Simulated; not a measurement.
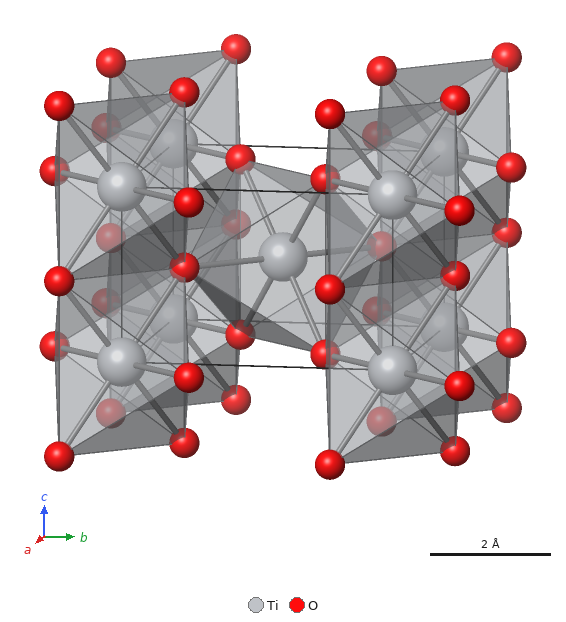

Figure 1. The structure (polyhedral view of the cell of the calculation, seen slightly off an axis; polyhedra are completed across the faces of the cell).

Run report: TiO$_{2}$, single-point calculation

The run: single-point calculation of TiO$_{2}$ (P4₂/mnm, 6 atoms in the cell). Method and program: DFT, r2SCAN+U, PAW, plane waves, scalar-relativistic, Ueff = 1.1 eV on Ti d, spin-polarised.

The structure derives from an entry of the Crystallography Open Database. It belongs to a series of runs on one base structure; here: opposed moments +-, default search for lower states. Figures and captions count atoms from 1; the log counts them from 0 in places.

The input:
```yaml
crystal:
  lattice:
    - [4.594, 0.0, 0.0]
    - [0.0, 4.594, 0.0]
    - [0.0, 0.0, 2.959]
  atoms:
    - { symbol: Ti, position: [0.0, 0.0, 0.0], spin: 1.0 }
    - { symbol: Ti, position: [0.5, 0.5, 0.5], spin: -1.0 }
    - { symbol: O, position: [0.306, 0.306, 0.0] }
    - { symbol: O, position: [0.194, 0.806, 0.5] }
    - { symbol: O, position: [0.694, 0.694, 0.0] }
    - { symbol: O, position: [0.806, 0.194, 0.5] }
magnetization:
  spin_polarized: true
hamiltonian:
  xc: r2scan
  pseudopotentials: { kind: paw }
  hubbard: { sites: [{ species: Ti, l: d, u_eff: 1.1 }] }
basis:
  ecutwfc: 500
kpoints:
  mp_grid: { grid: [4, 4, 7] }
scf:
  occupations: { method: gaussian, width: 0.05 }
output:
  forces: true
  stress: true
```

The program's output:
```
Ti: projections on atomic orbitals take those of the free atom [Ne] 3s2 3p6 3d2 4s2, of charge +0.00 (hamiltonian.pseudopotentials.projection_atoms); the dataset's partial waves leave at most 4.1e-7 of an orbital's norm unspanned inside its sphere
O: projections on atomic orbitals take those of the free atom [He] 2s2 2p4, of charge +0.00 (hamiltonian.pseudopotentials.projection_atoms); the dataset's partial waves leave at most 1.9e-8 of an orbital's norm unspanned inside its sphere
Engine: dft, aarch64-unknown-linux-gnu
Pseudopotentials: kind: paw
Pseudopotential: Ti, paw, valence charge 12, recommended cutoff 500 eV (meta_gga), Ti.paw
Pseudopotential: O, paw, valence charge 6, recommended cutoff 500 eV (meta_gga), O.paw
Functional definition: r2SCAN
  parameter k0 = 0.174
  parameter k1 = 0.065
  parameter a1 = 4.9479
  exchange = r2scan_x(k0 = k0, k1 = k1, a1 = a1)
  correlation = r2scan_c
Crystal: 6 atoms, lattice volume = 62.449 Å³
Basis set: ecut = 500 eV, 1559 PW (Γ), exchange–correlation on 144×144×96 points (64 copies of the dense FFT grid, shifted against one another)
Bands: 31, of which v1, the nominal top of the filled ones, is band 24 counted from 1 (23 counted from 0)
Symmetry: 8 space group operations
Space group: Cmmm (ITA 65), of the structure as read, at distance tolerance 4.0e-5 Å
Magnetic group: BNS 136.498 (UNI 1158), of the structure as read, at distance tolerance 4.0e-5 Å
k-points: 28 of 112
Non-local potential: Ti, projectors of the file, l = 0: 3, l = 1: 2, l = 2: 3, l = 3: 1
Non-local potential: O, projectors of the file, l = 0: 2, l = 1: 2, l = 2: 1
PAW form: soft (Blöchl's): semilocal exchange-correlation on the pseudo side does not see the compensation charge
PAW frozen core: Ti, regenerated for the run's functional (the file was generated under x = pbe(κ = 0.804, μ = 0.2195149727645171), c = pbe(β = 0.06672455060314922))
PAW frozen core: O, regenerated for the run's functional (the file was generated under x = pbe(κ = 0.804, μ = 0.2195149727645171), c = pbe(β = 0.06672455060314922))
PAW one-centre angular grid: Ti, 590 points (default); XC on 160 Gauss nodes
PAW one-centre angular grid: O, 302 points (default); XC on 160 Gauss nodes
Initial density: superposition of atomic densities (chi_scale 0.1, normalization cell, long waves kept (reshape's long-wave potential 0.00 eV rms))
Starting moments: Σ|m| = 2 μB on 2 of 6 sites
Starting magnetic order: altermagnet, d-wave, planar spin-momentum locking; spin-degenerate planes through Γ normal to [0 1 0], [1 0 0] of the run's lattice
Initial wavefunctions: pseudopotential atomic-orbital guess
Functional: x = r2scan, c = r2scan; τ floored in thin density (d = 2e-4 eV/Å³)
SCF iter   1: F=—  HF=-7290.367966 eV  |F-HF|=—  |Δ(HF+E_count)|=         —  Δρ=6.19e-2 (↑6.19e-2 ↓6.19e-2)  dr2=5.06e0  dr2_τ=2.50e-1  dr2_m=1.06e0  M=0.000 μB ∫|m|=0.448 μB  β_m=0.30  ethr=3.10e-3  ⟨swp⟩=5.8  Hψ=7104  notcnv=0
preconditioner: auto → Resta (q_TF=auto, 2.611 Å⁻¹)  ε∞=6.6  [insulator: Δε(μ)=2.816 eV  Ē_g=11.273 eV  σ=0.050 eV  W_gap=1.00  n_scr=18 (ndim 8)  ℏωp=26.6 eV  f_vac=0.000  D(μ)=0.00/eV (n_scr^D=0)  ε∞_Penn≈6.6]
spin=Collinear: Resta preconditioning applied to the charge; magnetization (m = ρ↑ − ρ↓) channel mixes plain (no charge-response kernel on spin).
SCF iter   2: F=—  HF=-7290.246719 eV  |F-HF|=—  |Δ(HF+E_count)|=   1.21e-1  Δρ=3.81e-2 (↑3.81e-2 ↓3.81e-2)  dr2=1.10e0  dr2_τ=3.62e-2  dr2_m=5.25e-1  M=0.000 μB ∫|m|=0.448 μB  β_m=0.30  ethr=3.10e-3  ⟨swp⟩=2.2  Hψ=3336  notcnv=0  defer=68  κ⁻¹=1.0e0(r=1)
SCF iter   3: F=—  HF=-7290.503192 eV  |F-HF|=—  |Δ(HF+E_count)|=   2.56e-1  Δρ=2.72e-2 (↑2.72e-2 ↓2.72e-2)  dr2=3.78e-1  dr2_τ=1.63e-2  dr2_m=2.86e-1  M=0.000 μB ∫|m|=0.383 μB  β_m=0.30  ethr=2.28e-3  ⟨swp⟩=2.0  Hψ=2614  notcnv=0  defer=68  κ⁻¹=1.1e-2(r=2)
SCF iter   4: F=—  HF=-7290.662869 eV  |F-HF|=—  |Δ(HF+E_count)|=   1.60e-1  Δρ=1.80e-2 (↑1.80e-2 ↓1.80e-2)  dr2=4.14e-2  dr2_τ=4.53e-3  dr2_m=1.73e-1  M=0.000 μB ∫|m|=0.285 μB  β_m=0.30  ethr=7.87e-4  ⟨swp⟩=2.1  Hψ=2744  notcnv=0  defer=68  κ⁻¹=6.2e-4(r=3)
SCF iter   5: F=—  HF=-7290.704177 eV  |F-HF|=—  |Δ(HF+E_count)|=   4.13e-2  Δρ=1.33e-2 (↑1.33e-2 ↓1.33e-2)  dr2=6.51e-3  dr2_τ=2.11e-3  dr2_m=9.83e-2  M=0.000 μB ∫|m|=0.234 μB  β_m=0.30  ethr=8.62e-5  ⟨swp⟩=2.7  Hψ=3422  notcnv=0  defer=66  κ⁻¹=1.8e-4(r=4)
SCF iter   6: F=—  HF=-7290.735152 eV  |F-HF|=—  |Δ(HF+E_count)|=   3.10e-2  Δρ=1.00e-2 (↑1.00e-2 ↓1.00e-2)  dr2=2.02e-3  dr2_τ=1.03e-3  dr2_m=5.69e-2  M=0.000 μB ∫|m|=0.190 μB  β_m=0.30  ethr=1.36e-5  ⟨swp⟩=2.0  Hψ=3304  notcnv=0  defer=66  κ⁻¹=1.7e-6(r=5)
SCF iter   7: F=—  HF=-7290.750416 eV  |F-HF|=—  |Δ(HF+E_count)|=   1.53e-2  Δρ=7.65e-3 (↑7.65e-3 ↓7.65e-3)  dr2=1.41e-3  dr2_τ=5.71e-4  dr2_m=3.32e-2  M=0.000 μB ∫|m|=0.153 μB  β_m=0.30  ethr=4.20e-6  ⟨swp⟩=2.0  Hψ=2722  notcnv=0  defer=66
Mixer restart at iter 7: flushing history
spin-set hold released at iteration 7 (site moments contracting): the magnetisation degrees of freedom join the quasi-Newton model from the next iteration; the mixer history was flushed
SCF iter   8: F=—  HF=-7290.759217 eV  |F-HF|=—  |Δ(HF+E_count)|=   8.80e-3  Δρ=5.87e-3 (↑5.87e-3 ↓5.87e-3)  dr2=2.08e-4  dr2_τ=3.35e-4  dr2_m=1.96e-2  M=0.000 μB ∫|m|=0.123 μB  β_m=0.30  ethr=2.94e-6  ⟨swp⟩=2.0  Hψ=3192  notcnv=0  defer=66  κ⁻¹=1.0e0(r=1)
SCF iter   9: F=—  HF=-7290.771819 eV  |F-HF|=—  |Δ(HF+E_count)|=   1.26e-2  Δρ=1.30e-3 (↑1.30e-3 ↓1.30e-3)  dr2=9.42e-5  dr2_τ=2.90e-5  dr2_m=9.40e-4  M=0.000 μB ∫|m|=0.042 μB  β_m=0.30  ethr=4.33e-7  ⟨swp⟩=3.0  Hψ=3782  notcnv=0  defer=66  κ⁻¹=2.3e-2(r=2)
SCF iter  10: F=—  HF=-7290.772494 eV  |F-HF|=—  |Δ(HF+E_count)|=   6.75e-4  Δρ=5.15e-4 (↑5.15e-4 ↓5.15e-4)  dr2=1.03e-5  dr2_τ=3.86e-6  dr2_m=1.47e-4  M=0.000 μB ∫|m|=0.019 μB  β_m=0.30  ethr=1.96e-7  ⟨swp⟩=2.2  Hψ=3078  notcnv=0  defer=66  κ⁻¹=2.9e-3(r=3)
SCF iter  11: F=—  HF=-7290.772606 eV  |F-HF|=—  |Δ(HF+E_count)|=   1.12e-4  Δρ=3.41e-4 (↑3.41e-4 ↓3.41e-4)  dr2=2.55e-6  dr2_τ=1.83e-6  dr2_m=6.55e-5  M=0.000 μB ∫|m|=0.012 μB  β_m=0.30  ethr=2.15e-8  ⟨swp⟩=3.0  Hψ=3166  notcnv=0  defer=66  κ⁻¹=8.2e-4(r=4)
SCF iter  12: F=—  HF=-7290.772684 eV  |F-HF|=—  |Δ(HF+E_count)|=   7.86e-5  Δρ=7.27e-5 (↑7.27e-5 ↓7.27e-5)  dr2=1.67e-6  dr2_τ=1.10e-7  dr2_m=2.26e-6  M=0.000 μB ∫|m|=0.002 μB  β_m=0.30  ethr=5.31e-9  ⟨swp⟩=3.0  Hψ=3858  notcnv=0  defer=66  κ⁻¹=1.3e-5(r=5)
SCF iter  13: F=—  HF=-7290.772686 eV  |F-HF|=—  |Δ(HF+E_count)|=   1.67e-6  Δρ=1.98e-5 (↑1.98e-5 ↓1.98e-5)  dr2=3.34e-8  dr2_τ=1.13e-8  dr2_m=2.11e-7  M=0.000 μB ∫|m|=0.001 μB  β_m=0.30  ethr=2.08e-10  ⟨swp⟩=3.0  Hψ=7152  notcnv=0  κ⁻¹=9.0e-7(r=6)
iter 14 did not close the SCF: its close was put off for a magnetic moment that had not settled (scf_convergence_deferred on its scf_iter line)
SCF iter  14: F=-7290.772687 eV  HF=-7290.772686 eV  |F-HF|=1.32e-7  |Δ(HF+E_count)|=   2.59e-7  Δρ=1.29e-5 (↑1.29e-5 ↓1.29e-5)  dr2=2.10e-8  dr2_τ=3.88e-9  dr2_m=8.52e-8  M=0.000 μB ∫|m|=0.000 μB  β_m=0.30  ethr=6.96e-11  ⟨swp⟩=4.0  Hψ=5459  notcnv=0  κ⁻¹=7.8e-7(r=7)
iter 15 did not close the SCF: its close was put off for a magnetic moment that had not settled (scf_convergence_deferred on its scf_iter line)
SCF iter  15: F=-7290.772687 eV  HF=-7290.772687 eV  |F-HF|=6.88e-9  |Δ(HF+E_count)|=   1.83e-7  Δρ=3.38e-6 (↑3.38e-6 ↓3.38e-6)  dr2=6.25e-10  dr2_τ=2.07e-10  dr2_m=6.16e-9  M=0.000 μB ∫|m|=0.000 μB  β_m=0.30  ethr=4.37e-11  ⟨swp⟩=2.0  Hψ=6159  notcnv=0  κ⁻¹=4.1e-8(r=8)
iter 16 did not close the SCF: its close was put off for a magnetic moment that had not settled (scf_convergence_deferred on its scf_iter line)
SCF iter  16: F=-7290.772687 eV  HF=-7290.772687 eV  |F-HF|=1.99e-9  |Δ(HF+E_count)|=   7.02e-9  Δρ=1.92e-6 (↑1.92e-6 ↓1.91e-6)  dr2=2.66e-10  dr2_τ=7.56e-11  dr2_m=1.90e-9  M=0.000 μB ∫|m|=0.000 μB  β_m=0.30  ethr=1.30e-12  ⟨swp⟩=1.0  Hψ=5264  notcnv=0  κ⁻¹=7.3e-8(r=8)
SCF iter  17: F=-7290.772687 eV  HF=-7290.772687 eV  |F-HF|=2.64e-11  |Δ(HF+E_count)|=   2.55e-9  Δρ=1.54e-7 (↑1.53e-7 ↓1.54e-7)  dr2=5.74e-12  dr2_τ=7.74e-13  dr2_m=1.04e-11  M=0.000 μB ∫|m|=0.000 μB  ethr=1.00e-12  ⟨swp⟩=1.0  Hψ=5216  notcnv=0
SCF 1 converged in 17 iterations: F = -7290.772687 eV  dr2 = 5.74e-12
  greatest PAW one-centre occupation: 1.000 electrons in one spin orbital (limit 2), on the Ti atom at site 0 (counted from 0), in its partial waves of l = 0
```

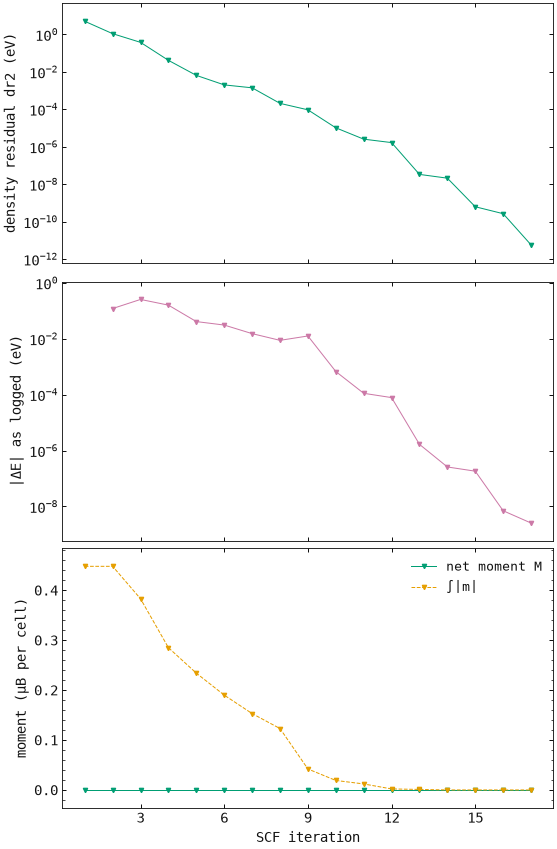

Figure 2. Convergence of the self-consistent field: density residual dr2, size of the energy change and magnetic moment against the SCF iteration. The residual falls at every step. The net moment stays at 0.0 μB per cell, and ∫|m| falls to zero.

```
WARN: the starting moments were not kept: the SCF closed with an absolute magnetisation of 3.3e-6 μB, where they sum to 2 μB in size (2 sites). That is at most 0.1 of that sum. Measured as dr2_m measures the in/out step, that magnetisation stands 1.0e-12 eV from none, at or under the dr2_threshold of 1.0e-7 eV: it is no larger than a step whose dr2_m would equal this threshold. The system may hold no moment; this SCF shows only that its start led to no more than that. To try another start: raise the starting moments (crystal.atoms[].spin, magnetization.per_species, magnetization.initial_magnetization, or on a non-collinear deck that types none of these the spinor_matrix: blocks that start its atoms; where the total moment is fixed, keep their sum and leave initial_magnetization as it is; typed ones take the place of any that the run laid by itself, positive ones on a crystal's lanthanoids without a Hubbard term where scf.initial_density.shell_occupations: [] is typed) or, if the notice of its spin-set hold's release reads "site moments contracting" or "site moments show no strong build", lengthen the hold (scf.mixing.spin_hold: { on: { confirm: 4 } }). Each may lead to a state that holds a moment. A second SCF, from the converged charge density, with the starting moments and any scf.initial_density.shell_occupations laid on it anew, would have followed, and was not run: the deck does not ask for one (magnetization.retry_lost_moments is false, the default). To let it run, set magnetization.retry_lost_moments: true and run the deck again, where that key's refused combinations let it; where memory then withholds it, that run's warning says so.
SCF converged after 17 iterations
Magnetization: 0.0000 μB (24.0000 up, 24.0000 down)
Absolute magnetization: 0.0000 μB (∫|ρ↑−ρ↓|, with the PAW one-centre terms)
Spin contamination: 0.0000 ħ² per cell (⟨S²⟩ above its minimum at these occupations)
Per-site moments (μB) at R_I (Å): [(3.674068057579748e-7, 0.8017288987919218), (-3.67616720406261e-7, 0.8017288987919218), (-3.655876941887114e-8, 0.8017288987919219), (3.6567418083754585e-8, 0.8017288987919218), (-3.655876933859657e-8, 0.8017288987919218), (3.656741802364472e-8, 0.8017288987919218)]
Free energy (F): -7290.772687 eV
Harris-Foulkes:  -7290.772687 eV  (|F-HF|=2.64e-11)
Internal energy: -7290.772687 eV  (E = F + TS)
E sigma→0 (E₀):  -7290.772687 eV
Fermi energy:    10.074380 eV
--- Per-component energies (eV) ---
  E_band       = -441.311216
  E_kinetic    = 1251.523864
  E_local      = -3081.314763  (includes V_loc(G=0)·N_el)
  E_nonlocal   = 191.019909
  E_hartree    = 1170.758197
  E_xc         = -483.242745
  E_vxc        = -693.656949  (∫ρ·V_xc dr)
  E_hubbard    = 1.784813  (on-site DFT+U / exact-exchange correction)
  E_vhub       = 1.238165  (the Hubbard potential's part of the band-sum identity)
  E_paw        = -2746.992065  (= ΣΔE_a)
  E_vpaw       = -497.232686  (= ΣTr[D̂ρ^β])
  E_aug_tail   = 0.004738  (compensation charges beyond the density's cutoff)
  E_vtau       = 45.590146  (kinetic-family band-sum trace: ∫τ·v_τ [+ j·A + Jᵃ·Aᵃ] dr)
  E_ewald      = -3593.679957
  E_core_change = -0.634678  (= ΣΔE_core)
  E_smearing   = -0.000000  (= −TS)
  E_closure    = 0.000000  (closes the sum)
  Σ components = -7290.772687   (vs F -7290.772687, Δ=0.00e0)
--- Forces (eV/Å), atoms counted from 1 ---
  atom   1  Ti    -0.00000000    -0.00000000     0.00000000
  atom   2  Ti     0.00000000     0.00000000     0.00000000
  atom   3  O     -0.13516146    -0.13516146     0.00000000
  atom   4  O      0.13516181    -0.13516181     0.00000000
  atom   5  O      0.13516146     0.13516146     0.00000000
  atom   6  O     -0.13516181     0.13516181     0.00000000
  max |Σ_I F_I| component: 2.78e-17 eV/Å
--- Stress (GPa, compression-positive) ---
        1.001990       0.000002       0.000000
        0.000002       1.001990       0.000000
        0.000000       0.000000       1.600035
  P = ⅓ Tr σ = 1.2013 GPa (12.013 kbar)
--- Band table (eV; the first three rows and the last of 56) ---
  k-point 0 ↑: bands = ["-50.5462", "-50.5284", "-25.7836", "-25.7836", "-25.6082", "-25.6082", "-25.5609", "-25.5259", "-10.3896", "-9.2064", "-8.4633", "-8.4633", "3.0223", "3.4115", "3.9695", "4.8912", "4.8912", "6.2320", "6.2320", "6.7931", "8.1132", "8.4082", "8.4082", "8.8752", "11.2736", "11.6108", "11.8015", "11.8682", "11.8682", "13.5543", "13.8486"]
  k-point 1 ↑: bands = ["-50.5380", "-50.5221", "-25.7599", "-25.7599", "-25.6471", "-25.6171", "-25.6047", "-25.6047", "-10.1764", "-9.0868", "-8.5624", "-8.5624", "3.3093", "3.6286", "4.2057", "4.7155", "4.7155", "6.2206", "6.6127", "6.6127", "7.3524", "8.0330", "8.0330", "8.7572", "11.6808", "11.7107", "11.7594", "12.1002", "12.1002", "13.6877", "13.8614"]
  k-point 2 ↑: bands = ["-50.5184", "-50.5079", "-25.8362", "-25.8178", "-25.7029", "-25.7029", "-25.6001", "-25.6001", "-9.6504", "-8.8554", "-8.7849", "-8.7849", "3.9960", "4.1061", "4.6931", "4.6931", "4.8891", "5.2124", "6.0637", "7.1273", "7.1273", "7.1567", "7.1567", "8.2113", "11.6275", "12.0020", "12.3764", "12.5931", "12.5931", "13.2368", "14.3943"]
  k-point 27 ↓: bands = ["-50.4990", "-50.4990", "-25.9785", "-25.9785", "-25.6491", "-25.6491", "-25.6075", "-25.6075", "-9.0516", "-9.0516", "-8.8330", "-8.8330", "4.0962", "4.0962", "4.2051", "4.2051", "5.2538", "5.2538", "6.1601", "6.1601", "7.5504", "7.5504", "8.0976", "8.0976", "12.0059", "12.0059", "12.5299", "12.5299", "12.5574", "12.5574", "15.1331"]
Occupation matrices written to [file]
```

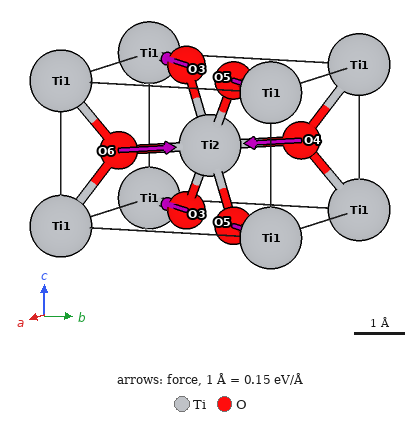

Figure 3. Forces on the atoms as pink arrows (ball-and-stick view of the cell of the calculation, seen slightly off an axis; atoms are numbered from 1 in the order of the input). The largest act on all 4 O atoms (0.19 eV/Å). The geometry is not a stationary point of this energy.

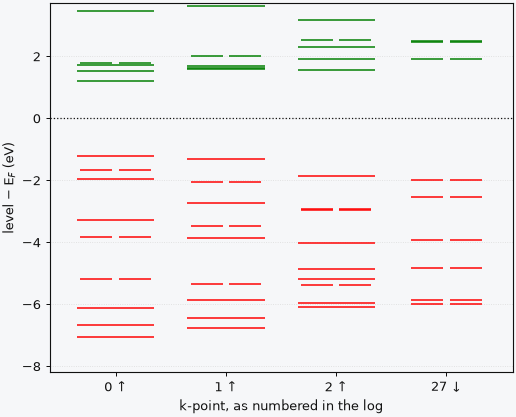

Figure 4. Kohn–Sham levels near the Fermi level (dotted) at the few k-points that the log prints; levels within 0.02 eV of each other stand side by side. Among these points the highest filled and lowest empty levels are 2.40 eV apart, which is the gap on the mesh.

Key numbers:

- outcome: converged
- space group (tolerance 0.01 Å): P4₂/mnm (136)
- electrons treated: 48
- free energy: −7290.7727 eV
- Fermi energy: 10.074 eV
- gap on the k-point mesh: 2.40 eV
- net moment of the cell: 0.00 μB
- integrated absolute moment: 0.00 μB
- pressure: 1.20 GPa
- largest force (length of the vector): 0.191 eV/Å
- hardware: 2 threads of an Arm (aarch64) CPU, shared host
- wall time: 34 s (CPU time 67 s)
- peak memory: 0.63 GiB

Notes:

Warnings of the run: some starting moments were not kept.
